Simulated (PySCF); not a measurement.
# 1,1,2-trichloroethane (C2H3Cl3): NMR shifts, electronic excitations and K edges in gas and solvents

Aim: compute the NMR shifts, electronic excitations and K edges of 1,1,2-trichloroethane (C2H3Cl3) (`ClCC(Cl)Cl`), and see what a dielectric continuum does where one was used.

Computed with PySCF 2.14.0, with density-fitted response routines of our own, on a single molecule, in the gas phase or a continuum. Atoms are numbered from 0 throughout.

**What was measured.**

From NIST CCCBDB Release 22 (SRD 101), experimental dipoles, for the gas: dipole moment 1.5 D.

From NIST CCCBDB Release 22 (SRD 101), experimental polarizabilities, for the gas: polarisability 10.26 Å³.

How close the calculation comes is told below.

## (1) Starting geometry

8 atoms, charge 0, multiplicity 1; geometry from: GFN2-xTB. The atoms were then displaced at random by about 0.01 Å, so the start is not that level's minimum.

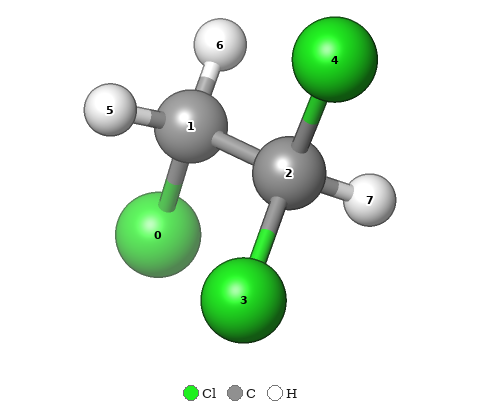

As it starts; chlorine green, carbon grey, hydrogen white, atoms numbered.

## (2) Relaxing the molecule at PBE0-D3(BJ)/def2-SVP

Job settings and geometry (Å):

```
{"job": {"xc": "PBE0", "basis": "def2-SVP", "d3": "d3bj", "grid": 1, "shake": 0.01, "kind": "geom"}, "charge": 0, "multiplicity": 1}
Cl    -1.451130    -1.450930    -0.648290
C     -0.792970     0.066030     0.024990
C      0.700920     0.044560    -0.114380
Cl     1.462110    -1.219670     0.911990
Cl     1.360840     1.627070     0.375220
H     -1.092360     0.138320     1.070740
H     -1.191340     0.906520    -0.534880
H      1.059070    -0.131040    -1.137850
```

Command:

```sh
$ OMP_NUM_THREADS=1 python probes_run.py task.json out
```

This one command runs all jobs of the session in turn.

Output:

```text
step   0  E = -1457.58181512  max force = 0.018611
step   1  E = -1457.58025648  max force = 0.011376
step   2  E = -1457.58243651  max force = 0.006850
step   3  E = -1457.58292726  max force = 0.001335
step   4  E = -1457.58304675  max force = 0.001102
step   5  E = -1457.58314923  max force = 0.001148
step   6  E = -1457.58316641  max force = 0.000680
step   7  E = -1457.58316968  max force = 0.000224
optimisation converged
```

Wall time 38 s (1 thread of Intel Xeon Platinum 8259CL at 2.50GHz, shared host); peak memory 0.42 GiB.

Relaxation path: (the energy doesn't fall at every step)

```csv
step,energy from step 0 (eV),largest force component (eV/Å)
0,0.0000,0.9570
1,0.0424,0.5850
2,-0.0169,0.3522
3,-0.0303,0.0686
4,-0.0335,0.0567
5,-0.0363,0.0590
6,-0.0368,0.0350
7,-0.0369,0.0115
```

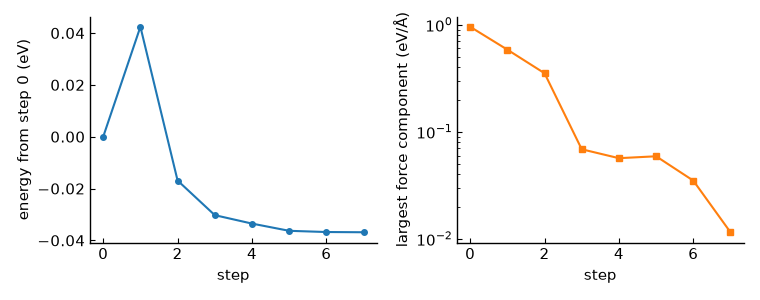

Energy and largest force along the relaxation.

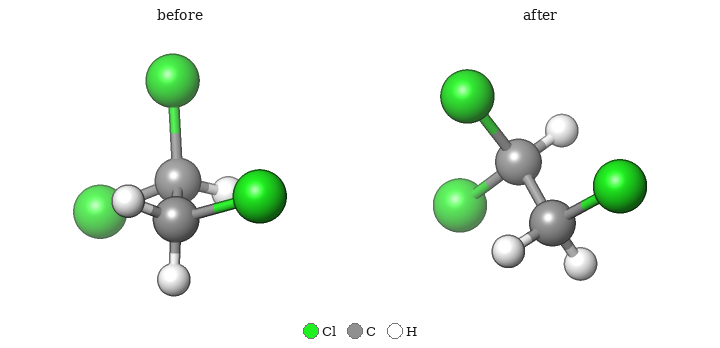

The geometry before (left) and after (right).

Close pairs (by a distance rule), those that changed most:

```csv
bond,before (Å),after (Å),change (Å)
C2–Cl3,1.798,1.771,-0.026
C1–C2,1.501,1.514,+0.013
C1–H6,1.086,1.098,+0.013
Cl0–C1,1.785,1.776,-0.010
C1–H5,1.090,1.098,+0.008
C2–Cl4,1.783,1.781,-0.002
C2–H7,1.098,1.097,-0.001
```

The next job starts from the end point, and lists it.

```csv
at the end point,value
point group (found at 0.08 Å tolerance),C1
"rotational constants (GHz, main isotopes)","3.566, 1.477, 1.080"
dipole moment (D),1.31
```

## (3) Shielding tensors: PBE0/pcSseg-1 in dimethylsulfoxide

Job settings and geometry (Å):

```
{"job": {"kind": "nmr", "xc": "PBE0", "basis": "pcSseg-1", "solvent": "dimethylsulfoxide", "pop": true}, "charge": 0, "multiplicity": 1}
Cl    -1.372735    -1.532397    -0.676828
C     -0.648626     0.070678    -0.434834
C      0.671272    -0.023053     0.299974
Cl     0.465018    -0.652497     1.942528
Cl     1.406112     1.599444     0.321568
H     -1.350655     0.695378     0.133725
H     -0.476340     0.520178    -1.421959
H      1.370450    -0.691411    -0.217896
```

With the program's defaults for keys left out, this is: GIAO PBE0/pcSseg-1 NMR shielding, non-relativistic, IEF-PCM dimethylsulfoxide.

Output:

```text
coarse grid: 8904 points
cycle   1  E = -1457.9391099473  dE =  4.907e-01  |g| = 3.814e-01  |ddm| = 2.571e+00
cycle   2  E = -1457.8974234056  dE =  4.169e-02  |g| = 5.845e-01  |ddm| = 8.502e-01
cycle   3  E = -1457.9780341422  dE = -8.061e-02  |g| = 3.051e-02  |ddm| = 4.860e-01
cycle   4  E = -1457.9782312898  dE = -1.971e-04  |g| = 1.436e-02  |ddm| = 5.006e-02
cycle   5  E = -1457.9782737400  dE = -4.245e-05  |g| = 1.487e-03  |ddm| = 1.543e-02
cycle   6  E = -1457.9782741409  dE = -4.009e-07  |g| = 5.508e-04  |ddm| = 2.286e-03
final grid: 73776 points
cycle   7  E = -1458.0053147374  dE = -2.751e-05  |g| = 6.197e-03  |ddm| = 1.628e-02
cycle   8  E = -1458.0053108550  dE =  3.882e-06  |g| = 6.585e-03  |ddm| = 9.608e-03
cycle   9  E = -1458.0053211597  dE = -1.030e-05  |g| = 1.532e-03  |ddm| = 6.180e-03
cycle  10  E = -1458.0053216483  dE = -4.886e-07  |g| = 1.691e-04  |ddm| = 1.432e-03
cycle  11  E = -1458.0053216545  dE = -6.198e-09  |g| = 4.741e-05  |ddm| = 1.591e-04
cycle  12  E = -1458.0053216550  dE = -4.986e-10  |g| = 1.111e-05  |ddm| = 4.326e-05
converged SCF energy = -1458.0053216550

GIAO shielding tensors (ppm)
atom      isotropic    diamagn.    paramagn.     s11        s22        s33       span
  0 Cl     846.721    1145.399    -298.679    675.020    786.364   1078.777    403.757
  1 C      128.449     245.265    -116.815    100.001    130.482    154.865     54.864
  2 C       99.663     244.050    -144.387     58.741    115.239    125.010     66.269
  3 Cl     710.757    1145.336    -434.579    498.245    614.963   1019.061    520.816
  4 Cl     683.090    1145.380    -462.291    404.159    621.021   1024.089    619.930
  5 H       27.520      26.950       0.569     22.334     28.102     32.123      9.789
  6 H       27.289      27.198       0.091     20.246     28.990     32.631     12.385
  7 H       25.506      26.847      -1.341     21.621     25.365     29.533      7.912
```

Run time: 13 s. Hardware: 1 thread of Intel Xeon Platinum 8259CL at 2.50GHz, shared host; peak memory 0.66 GiB.

Shifts follow as δ = σ(reference) − σ, with reference shieldings (ppm) from runs at the same level and on the same kind of geometry: 1H TMS 31.24, 13C TMS 185.5. The references are single molecules in the same continuum. Atoms listed in one row are averaged.

```csv
atoms,environment,σ (ppm),δ (ppm)
C2,sp3 CH bonded to 2 Cl,99.7,85.8
C1,sp3 CH2 bonded to Cl,128.4,57.0
H7,hydrogen on an sp3 CH bonded to 2 Cl,25.51,5.73
"H5, H6",hydrogen on an sp3 CH2 bonded to Cl,27.40,3.83
"Cl3, Cl4",chlorine bonded to C,697,–
Cl0,chlorine bonded to C,847,–
```

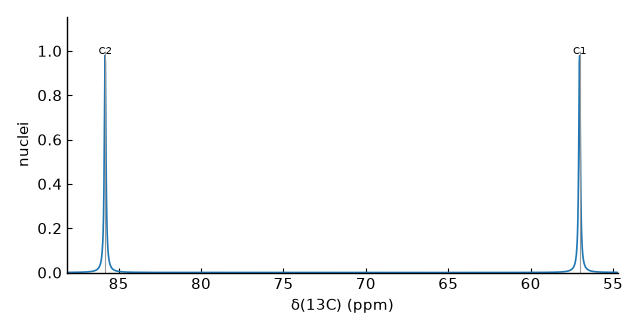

13C lines at the computed shifts, without couplings. Lines are broadened to a width of 0.12 ppm (Lorentzian).

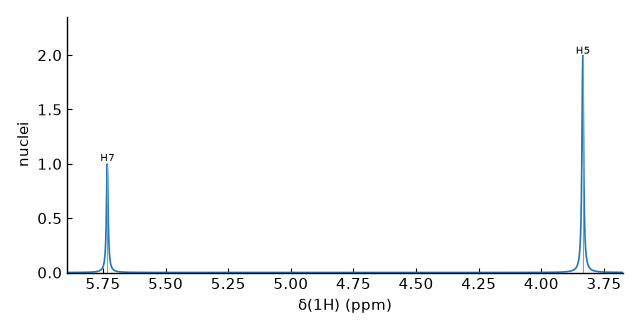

1H lines at the computed shifts, without couplings. Lines are broadened to a width of 0.01 ppm (Lorentzian).

Charges from the same density, by scheme (e):

```csv
atoms,Mulliken,IAO,Hirshfeld,ESP fit
Cl0,-0.15,-0.10,-0.07,-0.12
C1,-0.14,-0.25,-0.04,-0.28
C2,-0.21,-0.10,0.04,-0.31
"Cl3, Cl4",-0.07,-0.07,-0.05,-0.05
```

Hirshfeld charges:

```csv
atom,value (e)
Cl0,-0.07
C1,-0.04
C2,0.04
Cl3,-0.06
Cl4,-0.04
H5,0.06
H6,0.07
H7,0.06
```

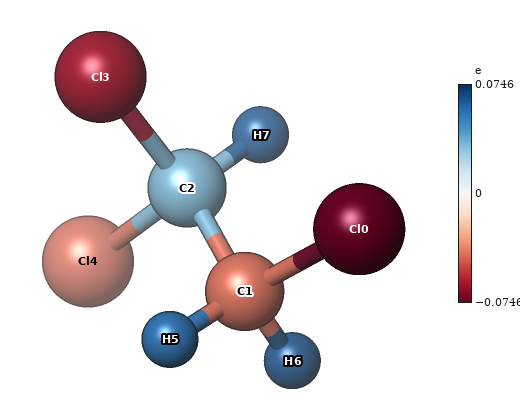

Hirshfeld charges, as colours on the atoms.

Mayer bond orders: Cl0–C1 0.98, C1–C2 0.94, C2–Cl3 1.00, C2–Cl4 1.00.

## (4) NMR shieldings: PBE0/pcSseg-1 in methanol

The job, as its differences from that of step 3:

```diff
@@ -1,2 +1,2 @@
-{"job": {"kind": "nmr", "xc": "PBE0", "basis": "pcSseg-1", "solvent": "dimethylsulfoxide", "pop": true}, "charge": 0, "multiplicity": 1}
+{"job": {"kind": "nmr", "xc": "PBE0", "basis": "pcSseg-1", "solvent": "methanol", "pop": false}, "charge": 0, "multiplicity": 1}
 Cl    -1.372735    -1.532397    -0.676828
```

Level: GIAO PBE0/pcSseg-1 NMR shielding, non-relativistic, IEF-PCM methanol.

Output:

```text
coarse grid: 8904 points
cycle   1  E = -1457.9389475621  dE =  4.909e-01  |g| = 3.816e-01  |ddm| = 2.571e+00
cycle   2  E = -1457.8970300496  dE =  4.192e-02  |g| = 5.855e-01  |ddm| = 8.523e-01
cycle   3  E = -1457.9779242269  dE = -8.089e-02  |g| = 3.058e-02  |ddm| = 4.875e-01
cycle   4  E = -1457.9781221611  dE = -1.979e-04  |g| = 1.439e-02  |ddm| = 5.017e-02
cycle   5  E = -1457.9781648049  dE = -4.264e-05  |g| = 1.490e-03  |ddm| = 1.546e-02
cycle   6  E = -1457.9781652072  dE = -4.022e-07  |g| = 5.553e-04  |ddm| = 2.290e-03
final grid: 73776 points
cycle   7  E = -1458.0052063738  dE = -2.750e-05  |g| = 6.201e-03  |ddm| = 1.629e-02
cycle   8  E = -1458.0052024638  dE =  3.910e-06  |g| = 6.597e-03  |ddm| = 9.619e-03
cycle   9  E = -1458.0052128070  dE = -1.034e-05  |g| = 1.534e-03  |ddm| = 6.195e-03
cycle  10  E = -1458.0052132969  dE = -4.900e-07  |g| = 1.699e-04  |ddm| = 1.436e-03
cycle  11  E = -1458.0052133032  dE = -6.249e-09  |g| = 4.755e-05  |ddm| = 1.596e-04
cycle  12  E = -1458.0052133037  dE = -5.220e-10  |g| = 1.111e-05  |ddm| = 4.346e-05
converged SCF energy = -1458.0052133037

GIAO shielding tensors (ppm)
atom      isotropic    diamagn.    paramagn.     s11        s22        s33       span
  0 Cl     846.454    1145.395    -298.941    674.637    786.067   1078.658    404.020
  1 C      128.455     245.265    -116.810    100.009    130.493    154.862     54.853
  2 C       99.679     244.047    -144.368     58.743    115.249    125.044     66.301
  3 Cl     710.445    1145.332    -434.887    497.832    614.605   1018.898    521.066
  4 Cl     682.984    1145.379    -462.394    404.090    620.859   1024.005    619.915
  5 H       27.524      26.955       0.568     22.340     28.106     32.126      9.786
  6 H       27.296      27.208       0.088     20.254     28.998     32.635     12.381
  7 H       25.513      26.856      -1.344     21.627     25.373     29.538      7.911
```

Wall time 13 s (1 thread of Intel Xeon Platinum 8259CL at 2.50GHz, shared host); peak memory 0.67 GiB.

This run: σ C2 99.7, C1 128.5, Cl3 697, Cl0 846, H7 25.51, H5 27.41 ppm (means over like atoms).

## (5) Ultraviolet spectrum: CAM-B3LYP/def2-SVPD

The job, as its differences from that of step 4:

```diff
@@ -1,2 +1,2 @@
-{"job": {"kind": "nmr", "xc": "PBE0", "basis": "pcSseg-1", "solvent": "methanol", "pop": false}, "charge": 0, "multiplicity": 1}
+{"job": {"kind": "uv", "xc": "CAM-B3LYP", "basis": "def2-SVPD", "dynamic": true, "nstates": 6, "ntriplets": 0}, "charge": 0, "multiplicity": 1}
 Cl    -1.372735    -1.532397    -0.676828
```

Level: TDDFT CAM-B3LYP/def2-SVPD, vertical, gas phase, core orbitals frozen in the response.

Output:

```text
coarse grid: 8904 points
cycle   1  E = -1457.9100780590  dE =  5.537e-01  |g| = 5.055e-01  |ddm| = 3.345e+00
cycle   2  E = -1457.8655361995  dE =  4.454e-02  |g| = 6.991e-01  |ddm| = 1.770e+00
cycle   3  E = -1457.9846077880  dE = -1.191e-01  |g| = 2.579e-02  |ddm| = 9.566e-01
cycle   4  E = -1457.9848478456  dE = -2.401e-04  |g| = 1.280e-02  |ddm| = 9.964e-02
cycle   5  E = -1457.9848957754  dE = -4.793e-05  |g| = 3.198e-03  |ddm| = 2.763e-02
cycle   6  E = -1457.9848990544  dE = -3.279e-06  |g| = 1.347e-03  |ddm| = 8.613e-03
final grid: 73776 points
cycle   7  E = -1458.1400991998  dE = -1.370e-05  |g| = 2.519e-03  |ddm| = 2.890e-02
cycle   8  E = -1458.1400989049  dE =  2.949e-07  |g| = 2.770e-03  |ddm| = 6.854e-03
cycle   9  E = -1458.1401007183  dE = -1.813e-06  |g| = 3.095e-04  |ddm| = 3.677e-03
cycle  10  E = -1458.1401007444  dE = -2.607e-08  |g| = 7.546e-05  |ddm| = 6.806e-04
cycle  11  E = -1458.1401007463  dE = -1.901e-09  |g| = 2.052e-05  |ddm| = 1.680e-04
cycle  12  E = -1458.1401007464  dE = -1.171e-10  |g| = 6.100e-06  |ddm| = 4.020e-05
converged SCF energy = -1458.1401007464

Static polarisability (au): isotropic 67.419, principal 53.903 67.047 81.308

Singlet excitations
state   eV       nm        f      main configurations
  1   7.1069    174.5   0.00682   H->L 0.54, H-3->L 0.10, H-1->L 0.08
  2   7.1575    173.2   0.01025   H-2->L 0.61
  3   7.3416    168.9   0.00299   H->L+1 0.34, H-2->L+1 0.11, H-1->L+1 0.09
  4   7.3813    168.0   0.00581   H-1->L+1 0.35, H-4->L 0.15, H->L+1 0.11
  5   7.4945    165.4   0.00389   H-4->L 0.25, H-2->L+1 0.14, H->L+1 0.12
  6   7.6314    162.5   0.00156   H-5->L 0.22, H-3->L+1 0.20, H-1->L+1 0.08
```

Run time: 18 s. Hardware: 1 thread of Intel Xeon Platinum 8259CL at 2.50GHz, shared host; peak memory 0.67 GiB.

The orbitals next to the gap, with their largest atomic shares:

```csv
orbital,eV,atoms
HOMO−3,-10.82,"Cl0 45 %, Cl3 28 %, Cl4 11 %"
HOMO−2,-10.50,"Cl4 36 %, Cl3 35 %, Cl0 15 %"
HOMO−1,-10.40,"Cl0 61 %, Cl3 13 %, C1 11 %"
HOMO,-10.25,"Cl0 35 %, Cl3 34 %, Cl4 19 %"
LUMO,0.59,"Cl4 48 %, C2 20 %, Cl3 13 %"
LUMO+1,0.86,"Cl3 31 %, Cl0 28 %, C2 13 %"
LUMO+2,1.22,"Cl3 27 %, Cl4 16 %, Cl0 14 %"
```

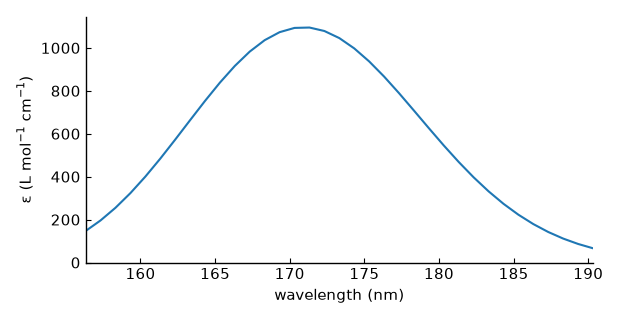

Absorption spectrum: each of the 6 states is a Gaussian band of 0.4 eV half-width at 1/e. Beyond the last state computed it falls off for lack of states.

Further results of this job:

```csv
property,computed,measured
dipole moment (D),1.32,1.50
polarisability (Å³),9.99,10.26
HOMO–LUMO gap (eV),10.85,–
−ε(HOMO) (eV),10.25,–
C6 with itself (au),1925,–
```

Measured: gas; NIST CCCBDB Release 22 (SRD 101), experimental dipoles; gas; NIST CCCBDB Release 22 (SRD 101), experimental polarizabilities.

[end of part 1 of 2]
